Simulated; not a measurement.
**Run report: BN, geometry relaxation**

The run: geometry relaxation of BN (Fmm2, 6 atoms in the cell). Method and program: DFT PBE, scalar-relativistic, plane waves, PAW, no spin polarisation.

The structure derives from a Materials Project entry. It belongs to a series of runs on one base structure; here: 0 of 3 B sites taken by Ga, cell and atoms relaxed.

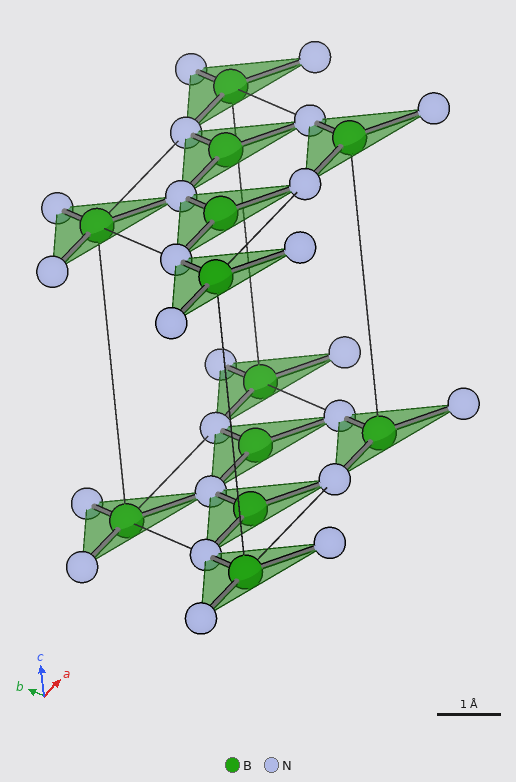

The starting structure (polyhedral view of the cell of the calculation, seen slightly off an axis; polyhedra are completed across the faces of the cell).

Input file
```yaml
crystal:
  lattice:
    - [0.0, 0.0, 4.350904587]
    - [-3.7683739983, 0.0, 2.1754522935]
    - [0.0, -4.2272696716, 2.1754522935]
  atoms:
    - { symbol: B, position: [0.6666911232, 0.6666666667, 0.0] }
    - { symbol: B, position: [2.44565e-05, 0.0, 0.0] }
    - { symbol: B, position: [0.3333577898, 0.3333333333, 0.0] }
    - { symbol: "N", position: [0.3333422002, 0.6666666667, 0.0] }
    - { symbol: "N", position: [0.6666755335, 0.0, 0.0] }
    - { symbol: "N", position: [8.8668e-06, 0.3333333333, 0.0] }
basis:
  ecutwfc: 420
kpoints:
  mp_grid: { grid: [8, 8, 8] }
hamiltonian:
  xc: pbe
scf:
  occupations: { method: gaussian, width: 0.02 }
output:
  forces: true
  stress: true
  eigenvalues: true
relax:
  adjacent_minimum: "off"
  f_tol: 0.015
  max_steps: 60
  cell: { stress_tol: 0.15 }
```

Hardware: 1 thread of Intel Xeon (Granite Rapids), 64 GiB of memory available, shared host.

Run as:
```bash
dft run input.yaml --threads 1 --pin off --max-ram 2560MiB --backend cpu --events-out ev --progress --plain --runs-dir out
```

Log
```
Engine: dft, x86_64-unknown-linux-gnu
Pseudopotentials: kind: paw
Pseudopotential: B, paw, valence charge 3, recommended cutoff 420 eV (normal), B.paw
Pseudopotential: N, paw, valence charge 5, recommended cutoff 420 eV (normal), N.paw
Functional definition: PBE
  parameter kappa = 0.804
  parameter beta = 0.06672455060314922
  exchange = pbe_x(kappa = kappa, mu = beta*pi^2/3)
  correlation = pbe_c(beta = beta)
Crystal: 6 atoms, lattice volume = 69.310 Å³
Basis set: ecut = 420 eV, 1341 PW (Γ), exchange–correlation on 60×60×64 points (8 copies of the dense FFT grid, shifted against one another)
Bands: 18, of which v1, the nominal top of the filled ones, is band 12 counted from 1 (11 counted from 0)
Symmetry: 12 space group operations
Space group: Fmm2 (ITA 42), of the structure as read, at distance tolerance 4.1e-5 Å
k-points: 95 of 512 (time reversal used)
Non-local potential: B, projectors of the file, l = 0: 2, l = 1: 2, l = 2: 1
Non-local potential: N, projectors of the file, l = 0: 2, l = 1: 2, l = 2: 1
PAW form: soft (Blöchl's): semilocal exchange-correlation on the pseudo side does not see the compensation charge
PAW one-centre angular grid: B, 110 points (default); XC on 64 Gauss nodes
PAW one-centre angular grid: N, 110 points (default); XC on 64 Gauss nodes
Initial density: superposition of atomic densities (neutral atoms: chi_scale 0, normalization atom), corrected by the library's trained network
Initial wavefunctions: pseudopotential atomic-orbital guess
Functional: x = pbe(κ = 0.804, μ = 0.2195149727645171), c = pbe(β = 0.06672455060314922)
SCF iter   1: F=—  HF=-1627.287457 eV  |F-HF|=—  |Δ(HF+E_count)|=         —  Δρ=3.83e-3  dr2=3.37e-3  ethr=1.77e-3  ⟨swp⟩=6.7  Hψ=9592  notcnv=0  defer=2
preconditioner: auto → none  [insulator: Δε(μ)=4.305 eV  Ē_g=15.293 eV  σ=0.020 eV  W_gap=1.00  n_scr=16 (ndim 8)  ℏωp=21.9 eV  f_vac=0.238  D(μ)=0.00/eV (n_scr^D=0)  ε∞_Penn≈3.0]
SCF iter   2: F=—  HF=-1627.289912 eV  |F-HF|=—  |Δ(HF+E_count)|=   2.45e-3  Δρ=1.69e-3  dr2=6.02e-4  ethr=1.40e-5  ⟨swp⟩=2.1  Hψ=4013  notcnv=0  defer=154
SCF iter   3: F=—  HF=-1627.290425 eV  |F-HF|=—  |Δ(HF+E_count)|=   5.13e-4  Δρ=7.98e-4  dr2=1.09e-4  ethr=2.51e-6  ⟨swp⟩=2.0  Hψ=2769  notcnv=0  defer=154
SCF iter   4: F=—  HF=-1627.290600 eV  |F-HF|=—  |Δ(HF+E_count)|=   1.75e-4  Δρ=6.71e-5  dr2=1.73e-6  ethr=4.54e-7  ⟨swp⟩=2.0  Hψ=3029  notcnv=0  defer=154
SCF iter   5: F=—  HF=-1627.290638 eV  |F-HF|=—  |Δ(HF+E_count)|=   3.81e-5  Δρ=1.77e-5  dr2=1.34e-7  ethr=7.21e-9  ⟨swp⟩=2.0  Hψ=2696  notcnv=0  defer=154
SCF iter   6: F=-1627.290638 eV  HF=-1627.290638 eV  |F-HF|=7.50e-9  |Δ(HF+E_count)|=   5.84e-8  Δρ=3.63e-6  dr2=4.65e-9  ethr=4.17e-10  ⟨swp⟩=8.4  Hψ=7625  notcnv=0
SCF 1 converged in 6 iterations: F = -1627.290638 eV  dr2 = 4.65e-9
  greatest PAW one-centre occupation: 0.796 electrons in one spin orbital (limit 2), on the N atom at site 5 (counted from 0), in its partial waves of l = 0
relax step   1: F+E_penalty+E_count = -1627.29063814 eV  Δ(F+E_penalty+E_count) = +0.000e0 eV  max|allowed force component| = 1.430e-5 eV/Å  Δτ_max = 0.0000 Å  P = +0.010 GPa  Ω = 69.310 Å³  (6 SCF iters, dr2 threshold 1.00e-7 eV, accepted)
Initial density: handed on by an earlier stage of this run
Initial wavefunctions: pseudopotential atomic-orbital guess (no wavefunctions were taken with the density)
iter 1 solved again at ethr=2.08e-8 eV; its pass at ethr=3.10e-3 eV (dr2=5.00e-6 eV) is discarded
SCF iter   1: F=—  HF=-1627.290602 eV  |F-HF|=—  |Δ(HF+E_count)|=         —  Δρ=3.58e-6  dr2=4.37e-9  ethr=2.08e-8  ⟨swp⟩=3.4  Hψ=15153  notcnv=0
preconditioner: auto → none  [insulator: Δε(μ)=4.337 eV  Ē_g=15.298 eV  σ=0.020 eV  W_gap=1.00  n_scr=16 (ndim 8)  ℏωp=21.9 eV  f_vac=0.235  D(μ)=0.00/eV (n_scr^D=0)  ε∞_Penn≈3.0]
SCF iter   2: F=—  HF=-1627.290638 eV  |F-HF|=—  |Δ(HF+E_count)|=   3.57e-5  Δρ=1.86e-6  dr2=7.46e-10  ethr=1.82e-11  ⟨swp⟩=3.1  Hψ=3288  notcnv=0
SCF iter   3: F=-1627.290638 eV  HF=-1627.290638 eV  |F-HF|=3.36e-10  |Δ(HF+E_count)|=   3.96e-9  Δρ=6.24e-7  dr2=1.60e-10  ethr=2.25e-12  ⟨swp⟩=5.6  Hψ=7101  notcnv=0
SCF 2 converged in 3 iterations: F = -1627.290638 eV  dr2 = 1.60e-10
relax step   2: F+E_penalty+E_count = -1627.29063814 eV  Δ(F+E_penalty+E_count) = -1.421e-9 eV  max|allowed force component| = 1.296e-5 eV/Å  Δτ_max = 0.0000 Å  P = +0.010 GPa  Ω = 69.310 Å³  stress off target by 4.17e-2 GPa  SCF on the basis re-selected at this cell (its energy is not comparable with the rows above)  (3 SCF iters)
basis re-selected at this cell: Δ(F+E_penalty+E_count) = -1.421e-9 eV, ΔP = +0.000 GPa vs the last step (what re-selecting the basis moved, of the pressure what is left beyond the Pulay correction that the steps carried, after the strain that the cell walked since its last selection, with what the two solves' SCF thresholds leave and, on support functions, any second-order correction that the steps lacked; it is no measure of the basis error at this ecutwfc). This SCF's stress stands 4.17e-2 GPa from its target on what of the cell is left free (relax.cell.stress_tol is 1.50e-1 GPa) and its largest allowed force component is 1.30e-5 eV/Å (relax.f_tol is 1.50e-2 eV/Å): within both
SCF converged after 3 iterations
Free energy (F): -1627.290638 eV
Harris-Foulkes:  -1627.290638 eV  (|F-HF|=3.36e-10)
Internal energy: -1627.290638 eV  (E = F + TS)
E sigma→0 (E₀):  -1627.290638 eV
Fermi energy:    4.646535 eV
--- Per-component energies (eV) ---
  E_band       = -111.925950
  E_kinetic    = 548.269646
  E_local      = -1462.451910  (includes V_loc(G=0)·N_el)
  E_nonlocal   = 173.119355
  E_hartree    = 519.894514
  E_xc         = -276.008126
  E_vxc        = -342.332023  (∫ρ·V_xc dr)
  E_paw        = -620.268661  (= ΣΔE_a)
  E_vpaw       = -68.320039  (= ΣTr[D̂ρ^β])
  E_aug_tail   = 0.000301  (compensation charges beyond the density's cutoff)
  E_ewald      = -509.845757
  E_smearing   = -0.000000  (= −TS)
  E_closure    = -0.000000  (closes the sum)
  Σ components = -1627.290638   (vs F -1627.290638, Δ=0.00e0)
--- Forces (eV/Å), atoms counted from 1 ---
  atom   1  B      0.00000000     0.00000000    -0.00001290
  atom   2  B     -0.00000000     0.00000000    -0.00001290
  atom   3  B     -0.00000000     0.00000000    -0.00001290
  atom   4  N      0.00000000    -0.00000000     0.00001302
  atom   5  N      0.00000000    -0.00000000     0.00001302
  atom   6  N      0.00000000    -0.00000000     0.00001302
  max |Σ_I F_I| component: 3.58e-7 eV/Å
--- Stress (GPa, compression-positive) ---
       -0.005537       0.000000       0.000000
        0.000000       0.041683      -0.000000
        0.000000      -0.000000      -0.006562
  P = ⅓ Tr σ = 0.0099 GPa (0.099 kbar)
--- Band table (eV; the first three rows and the last of 95) ---
  k-point 0: bands = ["-15.1795", "-11.5320", "-11.5320", "-5.4060", "-5.4060", "-4.6990", "-4.6990", "-2.4669", "1.0991", "1.0993", "2.4145", "2.4145", "6.8147", "7.0172", "7.0172", "13.9835", "13.9945", "14.5418"]
  k-point 1: bands = ["-15.1744", "-11.5326", "-11.5326", "-5.4068", "-5.4068", "-4.7007", "-4.7007", "-2.5556", "1.0985", "1.0990", "2.4243", "2.4243", "7.0423", "7.0423", "7.1476", "13.9841", "13.9920", "14.4513"]
  k-point 2: bands = ["-15.1618", "-11.5343", "-11.5343", "-5.4091", "-5.4091", "-4.7050", "-4.7050", "-2.7578", "1.0974", "1.0993", "2.4472", "2.4472", "7.1062", "7.1062", "8.0543", "13.9758", "13.9862", "13.9927"]
  k-point 94: bands = ["-14.0032", "-12.7635", "-12.7635", "-5.1369", "-5.1369", "-2.6277", "-1.7425", "-1.7425", "-1.4395", "-0.5072", "0.7430", "0.7430", "8.7703", "8.7703", "10.3202", "10.9871", "10.9871", "12.6816"]
--- Relaxed structure (1 steps of the walk, 1 accepted, 1 SCFs on fresh bases) ---
  F+E_penalty+E_count = -1627.29063814 eV   max|allowed force component| = 1.296e-5 eV/Å   (the final SCF, on the basis selected at the relaxed cell)
  cell:  # Å, volume = 69.3096 Å³
    - [0.0, 0.0, 4.350904587]
    - [-3.7683739983, 0.0, 2.1754522935]
    - [0.0, -4.2272696716, 2.1754522935]
  atoms:
    - { symbol: B, position: [0.6666911231666666, 0.6666666666666665, 0.0] }
    - { symbol: B, position: [2.44565e-5, 0.0, 0.0] }
    - { symbol: B, position: [0.3333577898333334, 0.33333333333333326, 0.0] }
    - { symbol: N, position: [0.3333422001666667, 0.6666666666666665, 0.0] }
    - { symbol: N, position: [0.6666755335, 0.0, 0.0] }
    - { symbol: N, position: [8.866833333370794e-6, 0.33333333333333326, 0.0] }
```

Trajectory as extended XYZ (Å, eV, eV/Å), 2 frames, from step=1 to step=2
```
6
Lattice="0.0000 0.0000 4.3509 -3.7684 0.0000 2.1755 0.0000 -4.2273 2.1755" Properties=species:S:1:pos:R:3:forces:R:3 step=1 energy=-1627.29064 pressure_GPa=0.01
B    -2.5122    0.0000    4.3510    0.0000   0.0000   0.0000
B     0.0000    0.0000    0.0001    0.0000   0.0000   0.0000
B    -1.2561    0.0000    2.1756    0.0000   0.0000   0.0000
N    -2.5122    0.0000    2.9006    0.0000   0.0000   0.0000
N     0.0000    0.0000    2.9006    0.0000   0.0000   0.0000
N    -1.2561    0.0000    0.7252    0.0000   0.0000   0.0000
6
Lattice="0.0000 0.0000 4.3509 -3.7684 0.0000 2.1755 0.0000 -4.2273 2.1755" Properties=species:S:1:pos:R:3:forces:R:3 step=2 energy=-1627.29064 pressure_GPa=0.01
B    -2.5122    0.0000    4.3510    0.0000   0.0000   0.0000
B     0.0000    0.0000    0.0001    0.0000   0.0000   0.0000
B    -1.2561    0.0000    2.1756    0.0000   0.0000   0.0000
N    -2.5122    0.0000    2.9006    0.0000   0.0000   0.0000
N     0.0000    0.0000    2.9006    0.0000   0.0000   0.0000
N    -1.2561    0.0000    0.7252    0.0000   0.0000   0.0000
```

Key numbers

| quantity | value |
| --- | --- |
| outcome | converged |
| space group (tolerance 0.01 Å) | Fmm2 (42) |
| electrons treated | 24 |
| free energy | −1627.2906 eV |
| Fermi energy | 4.647 eV |
| gap on the k-point mesh | 4.34 eV |
| pressure | 0.01 GPa |
| final volume | 69.31 Å³ |
| largest force (length of the vector) at the end | under 0.001 eV/Å |
| final cell | a = 4.351 Å, b = 4.351 Å, c = 4.754 Å, α = 76.78°, β = 62.77°, γ = 60.00° |
| wall time | 11 s |
| peak memory | 0.45 GiB |
